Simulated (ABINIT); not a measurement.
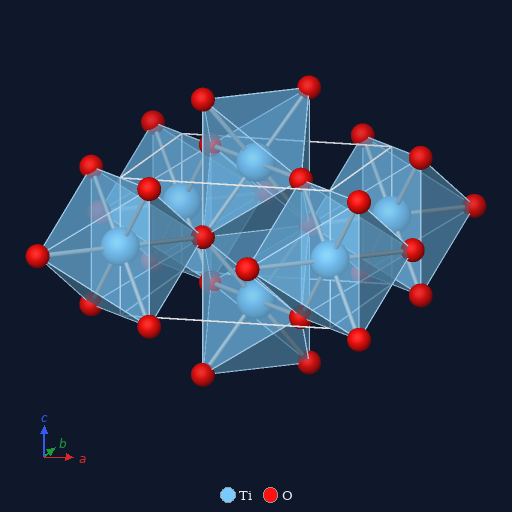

System: TiO₂, space group P4_2/mnm (No. 136). The picture shows the conventional cell.

Starting cell:
```cif
data_structure
_symmetry_space_group_name_H-M 'P 1'
_symmetry_Int_Tables_number 1
_cell_length_a 4.5998
_cell_length_b 4.5998
_cell_length_c 2.9592
_cell_angle_alpha 90.000
_cell_angle_beta 90.000
_cell_angle_gamma 90.000
_cell_volume 62.61
loop_
_atom_site_label
_atom_site_type_symbol
_atom_site_fract_x
_atom_site_fract_y
_atom_site_fract_z
_atom_site_occupancy
Ti1 Ti 0.00000 0.00000 0.50000 1
Ti2 Ti 0.50000 0.50000 0.00000 1
O1 O 0.30432 0.30432 0.50000 1
O2 O 0.19568 0.80432 0.00000 1
O3 O 0.80432 0.19568 0.00000 1
O4 O 0.69568 0.69568 0.50000 1
```

How it was computed, with ABINIT 10.8.3: plane-wave DFT, no spin polarisation; energies at scaled volumes of the given cell, shape and fractions fixed, counted from the fit's minimum, third-order Birch-Murnaghan fit. Level: PBE.

| setting | value |
| --- | --- |
| k mesh | 6×6×9 |
| occupations | Fermi–Dirac |
| smearing width | 0.05 eV |
| potentials | JTH PAW PBE v2.0 |
| wave cutoff | 625.9 eV |
| program settings | ecut fine grid 1224.51 eV |

What does the calculation give for the energy and pressure against volume? The volume takes the values 9.81, 10.02, 10.23, 10.44, 10.64, 10.85, 11.06 Å³/atom.

A third-order Birch–Murnaghan fit gives V0 = 10.64 Å³/atom, B0 = 228 GPa and B′ = 4.3. The energy is 53.52 meV/atom at volume 9.81 Å³/atom and 11.05 meV/atom at 11.06 Å³/atom; the lowest computed point is at volume 10.64 Å³/atom (0.00 meV/atom), and no other minimum shows. The pressure falls from 21.94 GPa at volume 9.81 Å³/atom to −8.31 GPa at 11.06 Å³/atom, and changes sign near 10.63 Å³/atom.

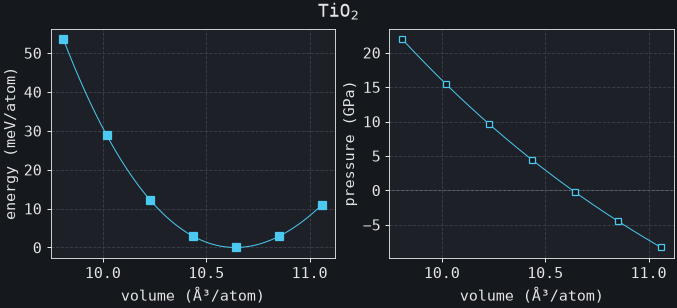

Note: pressures at fixed basis lie under the slope of the energies; shape and atomic fractions are frozen while scaling, which makes layered, chain and framework solids too stiff.

Run time: the PBE equation of state behind this (6 atoms in its input) took 15 min of wall time on one thread of Arm Neoverse V1. Command: `abinit run.abi > log 2>&1`. The host was shared, so the time is rough.
